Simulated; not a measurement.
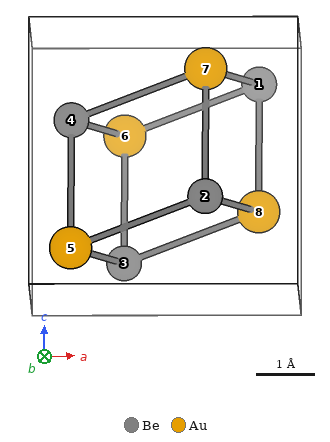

Figure 1. The starting structure (ball-and-stick view of the cell of the calculation, seen at an oblique angle; atoms are numbered from 1 in the order of the input). Near neighbours in the crystal (not all of them lie inside the picture): Be has 7 Au at 2.49 to 2.50 Å; Au has 7 Be at 2.49 to 2.50 Å.

## Run report: BeAu, geometry relaxation

BeAu (8 atoms in the cell), computed with DFT r2SCAN, scalar-relativistic, plane waves, PAW, no spin polarisation.

The structure derives from an entry of the Crystallography Open Database. Figures and captions count atoms from 1; the log counts them from 0 in places.

### Output
```
Warning: output.stress: scf.convergence.dr2_threshold = 1e-7 eV (the SCF's general default) is looser than the 8e-10 eV advised for a printed stress (1e-10 eV for each atom of the cell: 8). What an SCF threshold leaves in a stress goes as its square root, and in the free energy as the threshold itself, and one threshold admits the most on a small cell: of the crystals measured, under no hybrid functional and no lock of the moments, on runs that ended without the residual-converged pass, on stresses that held no estimate of that error, the worst erred by over 100 MPa in a component at 1e-7 eV an atom and by under 5 at 1e-10. Every solve of this run answers to scf.convergence.dr2_threshold, and the tensor of one is reported: a single SCF on the reported geometry and on this run's grids (its basis.xc_grid and basis.ecutrho_ratio typed), with scf.convergence.dr2_threshold at 8e-10 eV or tighter, prints it and tightens no other solve. Else set scf.convergence.dr2_threshold to 8e-10 eV or tighter. The threshold is an SCF's pass mark: one that does not reach it within its budget of iterations ends unconverged, or closes short of it on a stop that the run arms, and scf.convergence.dr2_threshold's page says what that costs each kind of run
Au: output.efg is read without spin–orbit coupling, which moves field gradients at and beside such atoms by some per cent and up to a factor of two; PAW files take it under magnetization.noncollinear and magnetization.spin_orbit
Engine: dft, x86_64-unknown-linux-gnu
Pseudopotentials: kind: paw
Pseudopotential: Be, paw, valence charge 2, recommended cutoff 500 eV (meta_gga), Be.paw
Pseudopotential: Au, paw, valence charge 19, recommended cutoff 500 eV (meta_gga), Au.paw
Functional definition: r2SCAN
  parameter k0 = 0.174
  parameter k1 = 0.065
  parameter a1 = 4.9479
  exchange = r2scan_x(k0 = k0, k1 = k1, a1 = a1)
  correlation = r2scan_c
Crystal: 8 atoms, lattice volume = 101.717 Å³
Basis set: ecut = 500 eV, 2553 PW (Γ), exchange–correlation on 144×144×144 points (64 copies of the dense FFT grid, shifted against one another)
Bands: 51, of which v1, the nominal top of the filled ones, is band 42 counted from 1 (41 counted from 0)
Symmetry: 12 space group operations
Space group: P213 (ITA 198), of the structure as read, at distance tolerance 4.7e-5 Å
k-points: 45 of 512 (time reversal used)
Non-local potential: Be, projectors of the file, l = 0: 2, l = 1: 2, l = 2: 1
Non-local potential: Au, projectors of the file, l = 0: 3, l = 1: 2, l = 2: 2, l = 3: 1
PAW form: soft (Blöchl's): semilocal exchange-correlation on the pseudo side does not see the compensation charge
PAW frozen core: Be, regenerated for the run's functional (the file was generated under x = pbe(κ = 0.804, μ = 0.2195149727645171), c = pbe(β = 0.06672455060314922))
PAW frozen core: Au, regenerated for the run's functional (the file was generated under x = pbe(κ = 0.804, μ = 0.2195149727645171), c = pbe(β = 0.06672455060314922))
PAW one-centre angular grid: Be, 302 points (default); XC on 255 of its mesh's 2635 points in the sphere
PAW one-centre angular grid: Au, 590 points (default); XC on 160 Gauss nodes
Initial density: superposition of atomic densities (neutral atoms: chi_scale 0, normalization atom), corrected by the library's trained network
Initial wavefunctions: pseudopotential atomic-orbital guess
Functional: x = r2scan, c = r2scan; τ floored in thin density (d = 2e-4 eV/Å³)
SCF iter   1: F=—  HF=-53028.359090 eV  |F-HF|=—  |Δ(HF+E_count)|=         —  Δρ=1.19e-2  dr2=2.01e-1  dr2_τ=1.06e-1  ethr=1.77e-3  ⟨swp⟩=7.0  Hψ=9412  notcnv=0  defer=21
preconditioner: auto → Kerker (q_TF=auto, 2.643 Å⁻¹)  [metal: Δε(μ)=0.020 eV  Ē_g=10.220 eV  σ=0.050 eV  W_gap=0.22  n_scr=26 (ndim 8)  ℏωp=26.5 eV  f_vac=0.000  D(μ)=2.65/eV (n_scr^D=18)]
SCF iter   2: F=—  HF=-53028.445379 eV  |F-HF|=—  |Δ(HF+E_count)|=   8.63e-2  Δρ=4.79e-3  dr2=3.33e-2  dr2_τ=4.19e-3  ethr=2.39e-4  ⟨swp⟩=2.5  Hψ=3924  notcnv=0  defer=145
SCF iter   3: F=—  HF=-53028.442197 eV  |F-HF|=—  |Δ(HF+E_count)|=   3.18e-3  Δρ=2.13e-3  dr2=5.22e-3  dr2_τ=2.08e-4  ethr=3.96e-5  ⟨swp⟩=2.2  Hψ=3164  notcnv=0  defer=145
SCF iter   4: F=—  HF=-53028.442020 eV  |F-HF|=—  |Δ(HF+E_count)|=   1.77e-4  Δρ=5.05e-4  dr2=2.39e-4  dr2_τ=8.98e-6  ethr=6.22e-6  ⟨swp⟩=2.0  Hψ=3325  notcnv=0  defer=145
SCF iter   5: F=—  HF=-53028.442093 eV  |F-HF|=—  |Δ(HF+E_count)|=   7.33e-5  Δρ=1.63e-4  dr2=2.55e-5  dr2_τ=1.27e-6  ethr=2.85e-7  ⟨swp⟩=2.0  Hψ=3325  notcnv=0  defer=145
SCF iter   6: F=-53028.442107 eV  HF=-53028.442104 eV  |F-HF|=2.46e-6  |Δ(HF+E_count)|=   1.12e-5  Δρ=4.50e-5  dr2=1.99e-6  dr2_τ=2.22e-8  ethr=2.98e-9  ⟨swp⟩=8.6  Hψ=11962  notcnv=0
SCF 1 converged in 6 iterations: F = -53028.442107 eV  dr2 = 1.99e-6
  greatest PAW one-centre occupation: 1.003 electrons in one spin orbital (limit 2), on the Au atom at site 5 (counted from 0), in its partial waves of l = 0
relax step   1: F+E_penalty+E_count = -53028.44210687 eV  Δ(F+E_penalty+E_count) = +0.000e0 eV  max|allowed force component| = 4.399e-3 eV/Å  Δτ_max = 0.0000 Å  (6 SCF iters, dr2 threshold 2.50e-6 eV, accepted)
Initial density: handed on by an earlier stage of this run
Initial wavefunctions: those handed on with the density
iter 1 solved again at ethr=2.37e-9 eV; its pass at ethr=3.10e-3 eV (dr2=1.99e-6 eV) is discarded
SCF iter   1: F=—  HF=-53028.442104 eV  |F-HF|=—  |Δ(HF+E_count)|=         —  Δρ=4.50e-5  dr2=1.99e-6  dr2_τ=2.21e-8  ethr=2.37e-9  ⟨swp⟩=1.0  Hψ=5670  notcnv=0
preconditioner: auto → Kerker (q_TF=auto, 2.643 Å⁻¹)  [metal: Δε(μ)=0.029 eV  Ē_g=10.124 eV  σ=0.050 eV  W_gap=0.30  n_scr=26 (ndim 8)  ℏωp=26.5 eV  f_vac=0.000  D(μ)=2.10/eV (n_scr^D=18)]
SCF iter   2: F=—  HF=-53028.442106 eV  |F-HF|=—  |Δ(HF+E_count)|=   1.30e-6  Δρ=3.26e-5  dr2=1.12e-6  dr2_τ=1.40e-8  ethr=2.37e-9  ⟨swp⟩=2.0  Hψ=3202  notcnv=0
SCF iter   3: F=-53028.442108 eV  HF=-53028.442108 eV  |F-HF|=1.19e-7  |Δ(HF+E_count)|=   2.14e-6  Δρ=8.45e-6  dr2=9.71e-8  dr2_τ=1.24e-8  ethr=1.19e-10  ⟨swp⟩=4.0  Hψ=10251  notcnv=0
SCF 2 converged in 3 iterations: F = -53028.442108 eV  dr2 = 9.71e-8
  greatest PAW one-centre occupation: 1.003 electrons in one spin orbital (limit 2), on the Au atom at site 7 (counted from 0), in its partial waves of l = 0
relax step   2: F+E_penalty+E_count = -53028.44210796 eV  Δ(F+E_penalty+E_count) = -1.094e-6 eV  max|allowed force component| = 4.360e-3 eV/Å  Δτ_max = 0.0000 Å  (3 SCF iters, accepted)
iter 1 solved again at ethr=1.16e-10 eV; its pass at ethr=3.10e-3 eV (dr2=9.72e-8 eV) is discarded
SCF iter   1: F=—  HF=-53028.442108 eV  |F-HF|=—  |Δ(HF+E_count)|=         —  Δρ=8.45e-6  dr2=9.71e-8  dr2_τ=1.23e-8  ethr=1.16e-10  ⟨swp⟩=1.0  Hψ=6546  notcnv=0
preconditioner: auto → Kerker (q_TF=auto, 2.643 Å⁻¹)  [metal: Δε(μ)=0.029 eV  Ē_g=10.124 eV  σ=0.050 eV  W_gap=0.31  n_scr=26 (ndim 8)  ℏωp=26.5 eV  f_vac=0.000  D(μ)=2.09/eV (n_scr^D=18)]
SCF iter   2: F=-53028.442108 eV  HF=-53028.442108 eV  |F-HF|=8.05e-8  |Δ(HF+E_count)|=   6.21e-8  Δρ=6.61e-6  dr2=5.72e-8  dr2_τ=4.08e-10  ethr=1.16e-10  ⟨swp⟩=3.4  Hψ=5568  notcnv=0
SCF 3 converged in 2 iterations: F = -53028.442108 eV  dr2 = 5.72e-8
```

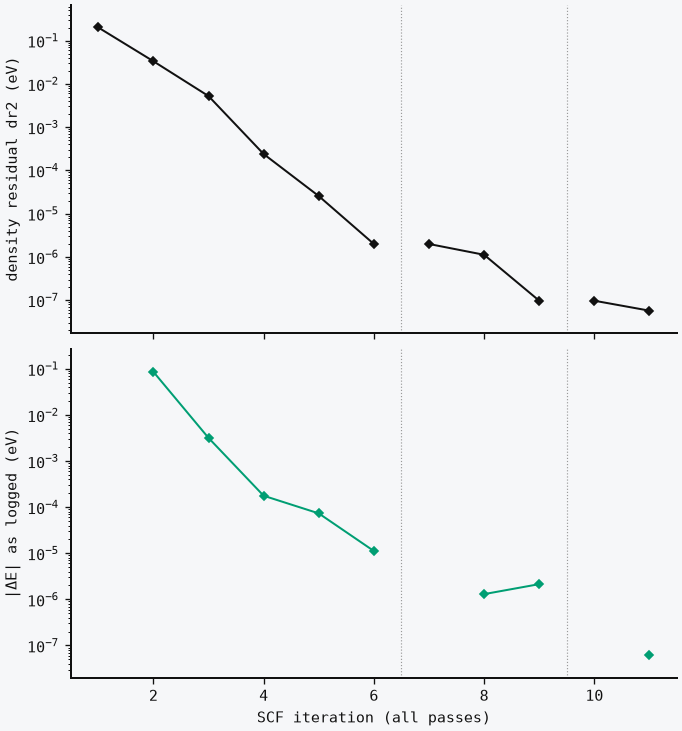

Figure 2. Convergence of the self-consistent field: density residual dr2 and size of the energy change against the SCF iteration. Dotted lines part the SCF passes that the log prints in full.

```
SCF converged after 2 iterations
Free energy (F): -53028.442108 eV
Harris-Foulkes:  -53028.442108 eV  (|F-HF|=8.05e-8)
Internal energy: -53028.439492 eV  (E = F + TS)
E sigma→0 (E₀):  -53028.440800 eV
Entropy (-TS):   -0.002616 eV (-0.327 meV/atom)
Fermi energy:    16.754438 eV
--- Per-component energies (eV) ---
  E_band       = -1180.372897
  E_kinetic    = 2493.509476
  E_local      = -8921.620459  (includes V_loc(G=0)·N_el)
  E_nonlocal   = 305.118679
  E_hartree    = 3835.670704
  E_xc         = -951.373447
  E_vxc        = -1325.716954  (∫ρ·V_xc dr)
  E_paw        = -39159.393818  (= ΣΔE_a)
  E_vpaw       = -1493.378730  (= ΣTr[D̂ρ^β])
  E_aug_tail   = 0.003183  (compensation charges beyond the density's cutoff)
  E_vtau       = 90.379459  (kinetic-family band-sum trace: ∫τ·v_τ [+ j·A + Jᵃ·Aᵃ] dr)
  E_ewald      = -10629.600406
  E_core_change = -0.753403  (= ΣΔE_core)
  E_smearing   = -0.002616  (= −TS)
  E_closure    = 0.000000  (closes the sum)
  Σ components = -53028.442108   (vs F -53028.442108, Δ=0.00e0)
--- Forces (eV/Å), atoms counted from 1 ---
  atom   1  Be    -0.00181523    -0.00181523    -0.00181523
  atom   2  Be     0.00181523     0.00181523    -0.00181523
  atom   3  Be    -0.00181523     0.00181523     0.00181523
  atom   4  Be     0.00181523    -0.00181523     0.00181523
  atom   5  Au     0.00435686     0.00435686     0.00435686
  atom   6  Au    -0.00435686    -0.00435686     0.00435686
  atom   7  Au     0.00435686    -0.00435686    -0.00435686
  atom   8  Au    -0.00435686     0.00435686    -0.00435686
  max |Σ_I F_I| component: 7.46e-17 eV/Å
--- Stress (GPa, compression-positive) ---
        1.847910      -0.000000       0.000000
       -0.000000       1.847910       0.000000
        0.000000       0.000000       1.847910
  P = ⅓ Tr σ = 1.8479 GPa (18.479 kbar)
--- PAW observables at the nuclei: V_zz in 10²¹ V/m², potentials from the cell's mean, atoms counted from 1 ---
  atom   1  Be V_zz =    -0.139940   η = 0.0000   by run symmetry: allowed   C_q = -0.1789 MHz
            electrostatic potential = -252.254603 V   contact ρ = 237.628194 e/Å³
  atom   2  Be V_zz =    -0.139940   η = 0.0000   by run symmetry: allowed   C_q = -0.1789 MHz
            electrostatic potential = -252.254603 V   contact ρ = 237.628194 e/Å³
  atom   3  Be V_zz =    -0.139940   η = 0.0000   by run symmetry: allowed   C_q = -0.1789 MHz
            electrostatic potential = -252.254603 V   contact ρ = 237.628194 e/Å³
  atom   4  Be V_zz =    -0.139940   η = 0.0000   by run symmetry: allowed   C_q = -0.1789 MHz
            electrostatic potential = -252.254603 V   contact ρ = 237.628194 e/Å³
  atom   5  Au V_zz =    -4.432890   η = 0.0000   by run symmetry: allowed   C_q = -58.6312 MHz
            electrostatic potential = -16457.324407 V   contact ρ = 13072993.447624 e/Å³
  atom   6  Au V_zz =    -4.432890   η = 0.0000   by run symmetry: allowed   C_q = -58.6312 MHz
            electrostatic potential = -16457.324407 V   contact ρ = 13072993.447624 e/Å³
  atom   7  Au V_zz =    -4.432890   η = 0.0000   by run symmetry: allowed   C_q = -58.6312 MHz
            electrostatic potential = -16457.324407 V   contact ρ = 13072993.447624 e/Å³
  atom   8  Au V_zz =    -4.432890   η = 0.0000   by run symmetry: allowed   C_q = -58.6312 MHz
            electrostatic potential = -16457.324407 V   contact ρ = 13072993.447624 e/Å³
--- Band table (eV; the first three rows and the last of 45) ---
  k-point 0: bands = ["-92.0982", "-92.0891", "-92.0891", "-92.0891", "-42.9691", "-42.9691", "-42.9691", "-42.9461", "-42.9461", "-42.9461", "-42.8864", "-42.8864", "-42.8864", "-42.8516", "-42.8516", "-42.8516", "5.3499", "8.9813", "8.9813", "8.9813", "9.7900", "9.7900", "9.7900", "10.1860", "10.1860", "10.1860", "10.3677", "10.9862", "10.9862", "11.2684", "11.2684", "11.2684", "12.1423", "12.1423", "12.1423", "12.8815", "12.8815", "14.3350", "14.3350", "14.3350", "16.3137", "16.3137", "16.3137", "21.4334", "21.4334", "21.7981", "21.7981", "21.7981", "22.5658", "22.5658", "22.5658"]
  k-point 1: bands = ["-92.0979", "-92.0902", "-92.0891", "-92.0884", "-42.9753", "-42.9704", "-42.9626", "-42.9556", "-42.9490", "-42.9315", "-42.8887", "-42.8852", "-42.8835", "-42.8531", "-42.8531", "-42.8515", "5.4741", "8.8925", "8.9836", "9.0005", "9.7129", "9.7358", "9.8871", "10.0502", "10.0747", "10.4872", "10.6286", "10.7342", "10.8898", "10.9034", "11.3419", "11.5310", "11.9992", "12.1723", "12.3748", "12.8224", "12.8786", "13.5045", "14.3516", "14.9755", "15.8550", "16.2342", "17.4100", "20.7886", "20.8854", "20.9043", "21.3432", "22.0068", "22.7269", "22.8200", "23.0212"]
  k-point 2: bands = ["-92.0972", "-92.0915", "-92.0888", "-92.0881", "-42.9779", "-42.9735", "-42.9692", "-42.9561", "-42.9460", "-42.9158", "-42.8954", "-42.8826", "-42.8768", "-42.8573", "-42.8558", "-42.8531", "5.8410", "8.6297", "8.9669", "8.9884", "9.5181", "9.6583", "10.0396", "10.0949", "10.3080", "10.3677", "10.4052", "10.6619", "10.7079", "11.0389", "11.2556", "11.7605", "11.8638", "12.3451", "12.5672", "12.6632", "12.7294", "13.1553", "14.5016", "14.9844", "16.0421", "16.0548", "18.3949", "19.7614", "20.0772", "20.2519", "20.9536", "22.1591", "22.8835", "22.9391", "23.0896"]
  k-point 44: bands = ["-92.0914", "-92.0914", "-92.0914", "-92.0914", "-42.9771", "-42.9771", "-42.9771", "-42.9771", "-42.9060", "-42.9060", "-42.9060", "-42.9060", "-42.8569", "-42.8569", "-42.8569", "-42.8569", "8.6713", "8.6713", "8.6713", "8.6713", "10.1049", "10.1049", "10.1049", "10.1049", "10.1308", "10.1308", "10.1308", "10.1308", "11.1077", "11.1077", "11.1077", "11.1077", "12.2795", "12.2795", "12.2795", "12.2795", "13.0926", "13.0926", "13.0926", "13.0926", "14.9623", "14.9623", "14.9623", "14.9623", "24.2569", "24.2569", "24.2569", "24.2569", "24.3866", "24.3866", "24.3866"]
--- Relaxed structure (2 steps of the walk, 2 accepted, 0 SCFs on fresh bases) ---
  F+E_penalty+E_count = -53028.44210796 eV   max|allowed force component| = 4.360e-3 eV/Å
  atoms:
    - { symbol: Be, position: [0.8460156877, 0.8460156877, 0.8460156877] }
    - { symbol: Be, position: [0.6539843123, 0.1539843123, 0.3460156877] }
    - { symbol: Be, position: [0.3460156877, 0.6539843123, 0.1539843123] }
    - { symbol: Be, position: [0.1539843123, 0.3460156877, 0.6539843123] }
    - { symbol: Au, position: [0.1535262147, 0.1535262147, 0.1535262147] }
    - { symbol: Au, position: [0.3464737853, 0.8464737853, 0.6535262147] }
    - { symbol: Au, position: [0.6535262147, 0.3464737853, 0.8464737853] }
    - { symbol: Au, position: [0.8464737853, 0.6535262147, 0.3464737853] }
--- Löwdin populations: 8 sites ---
  site symbol       q [e]
     0     Be      1.0627
     1     Be      1.0627
     2     Be      1.0627
     3     Be      1.0627
     4     Au     19.0758
     5     Au     19.0758
     6     Au     19.0758
     7     Au     19.0758
  spilling = 0.041027 (of n_electrons = 84.000000)
```

### File populations.tsv
```
# site	symbol	l	j	q
# orbitals = lowdin
# n_electrons = 84.000000
# spilling = 0.041027
0	Be	0_2S	-	1.062687
1	Be	0_2S	-	1.062687
2	Be	0_2S	-	1.062687
3	Be	0_2S	-	1.062687
4	Au	0_5S	-	1.993291
4	Au	0_6S	-	1.360260
4	Au	1_5P	-	5.996913
4	Au	2_5D	-	9.725290
5	Au	0_5S	-	1.993291
5	Au	0_6S	-	1.360260
5	Au	1_5P	-	5.996913
5	Au	2_5D	-	9.725290
6	Au	0_5S	-	1.993291
6	Au	0_6S	-	1.360260
6	Au	1_5P	-	5.996913
6	Au	2_5D	-	9.725290
7	Au	0_5S	-	1.993291
7	Au	0_6S	-	1.360260
7	Au	1_5P	-	5.996913
7	Au	2_5D	-	9.725290
```

### Trajectory as extended XYZ (Å, eV, eV/Å), 2 frames, from step=1 to step=2
```
8
Lattice="4.6680 0.0000 0.0000 0.0000 4.6680 0.0000 0.0000 0.0000 4.6680" Properties=species:S:1:pos:R:3:forces:R:3 step=1 energy=-53028.44211
Be    3.9492    3.9492    3.9492   -0.0018  -0.0018  -0.0018
Be    3.0528    0.7188    1.6152    0.0018   0.0018  -0.0018
Be    1.6152    3.0528    0.7188   -0.0018   0.0018   0.0018
Be    0.7188    1.6152    3.0528    0.0018  -0.0018   0.0018
Au    0.7167    0.7167    0.7167    0.0044   0.0044   0.0044
Au    1.6173    3.9513    3.0507   -0.0044  -0.0044   0.0044
Au    3.0507    1.6173    3.9513    0.0044  -0.0044  -0.0044
Au    3.9513    3.0507    1.6173   -0.0044   0.0044  -0.0044
8
Lattice="4.6680 0.0000 0.0000 0.0000 4.6680 0.0000 0.0000 0.0000 4.6680" Properties=species:S:1:pos:R:3:forces:R:3 step=2 energy=-53028.44211
Be    3.9492    3.9492    3.9492   -0.0018  -0.0018  -0.0018
Be    3.0528    0.7188    1.6152    0.0018   0.0018  -0.0018
Be    1.6152    3.0528    0.7188   -0.0018   0.0018   0.0018
Be    0.7188    1.6152    3.0528    0.0018  -0.0018   0.0018
Au    0.7167    0.7167    0.7167    0.0044   0.0044   0.0044
Au    1.6173    3.9513    3.0507   -0.0044  -0.0044   0.0044
Au    3.0507    1.6173    3.9513    0.0044  -0.0044  -0.0044
Au    3.9513    3.0507    1.6173   -0.0044   0.0044  -0.0044
```

The run was set up as follows.

### The input
```yaml
crystal:
  lattice:
    - [4.668, 0.0, 0.0]
    - [0.0, 4.668, 0.0]
    - [0.0, 0.0, 4.668]
  atoms:
    - { symbol: Be, position: [0.8460156877, 0.8460156877, 0.8460156877] }
    - { symbol: Be, position: [0.6539843123, 0.1539843123, 0.3460156877] }
    - { symbol: Be, position: [0.3460156877, 0.6539843123, 0.1539843123] }
    - { symbol: Be, position: [0.1539843123, 0.3460156877, 0.6539843123] }
    - { symbol: Au, position: [0.1535262147, 0.1535262147, 0.1535262147] }
    - { symbol: Au, position: [0.3464737853, 0.8464737853, 0.6535262147] }
    - { symbol: Au, position: [0.6535262147, 0.3464737853, 0.8464737853] }
    - { symbol: Au, position: [0.8464737853, 0.6535262147, 0.3464737853] }
basis:
  ecutwfc: 500
  ecutrho_ratio: 4
kpoints:
  mp_grid: { grid: [8, 8, 8] }
hamiltonian:
  xc: r2scan
scf:
  occupations: { method: gaussian, width: 0.05 }
output:
  forces: true
  stress: true
  eigenvalues: true
  populations: true
  efg:
    contact_densities: true
    quadrupole_moments_barn: { Au: 0.547, Be: 0.05288 }
relax:
  f_tol: 0.01
  max_steps: 40
```

Run as:
```bash
dft run input.yaml --threads 4 --pin off --max-ram 10240MiB --backend cpu --events-out ev --progress --plain --runs-dir out
```

### Summary

- outcome: converged
- space group (tolerance 0.01 Å): P2₁3 (198)
- electrons treated: 84
- free energy: −53028.4421 eV
- Fermi energy: 16.754 eV
- gap on the k-point mesh: none (metallic)
- pressure: 1.85 GPa
- final volume: 101.72 Å³
- field gradient V_zz (10²¹ V/m²): Be −0.14, Be −0.14, Be −0.14, Be −0.14, Au −4.43, Au −4.43, Au −4.43, Au −4.43
- largest force (length of the vector) at the end: 0.008 eV/Å
- final cell: a = 4.668 Å, b = 4.668 Å, c = 4.668 Å, α = 90.00°, β = 90.00°, γ = 90.00°
- hardware: 4 threads of Intel Xeon (Granite Rapids), 16 GiB of memory available, shared host
- wall time: 13 s (CPU time 48 s)
- peak memory: 0.84 GiB

### Remarks

The program warns: the field gradients leave out spin–orbit coupling; the SCF threshold is looser than advised for the printed stress. Spin–orbit coupling is left out, which matters for Au.
